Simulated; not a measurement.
# Zone-centre vibrations of MgS

MgS, cubic, space group F4̄3m (No. 216), with a = 5.648 Å. Zone-centre modes computed with PBEsol by linear response, at the computed lattice constants. Each line is drawn with a width of 12 cm⁻¹, chosen for the plot; the lines are those of transverse modes, and the longitudinal ones of polar modes lie higher.

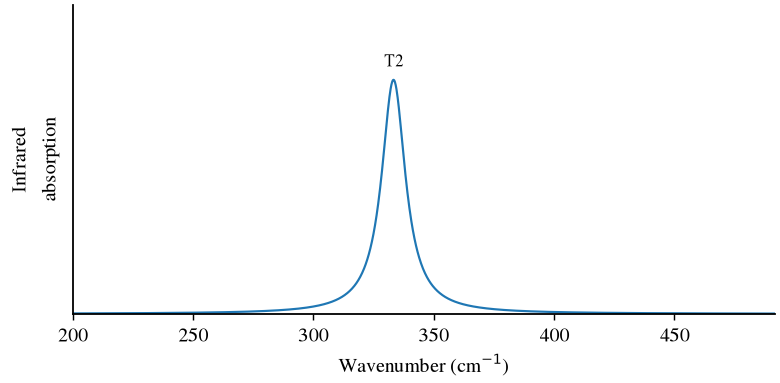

With two atoms in the primitive cell there are 3 optical modes. The two transverse ones lie at 333.3 cm⁻¹; the longitudinal one is lifted by its electric field. The vibrations raise the dielectric constant from 4.14 (electrons alone) to 6.68. By the Lyddane–Sachs–Teller relation the longitudinal partner of the single infrared mode then lies at 423 cm⁻¹.

MgS normally takes another structure (Fm3̄m).

The run (DFPT phonons, PBEsol, MgS, 2 atoms, k-mesh 6×6×6, cutoff 420 eV) took 5.8 s on 4 threads of Arm Neoverse V2, shared host.
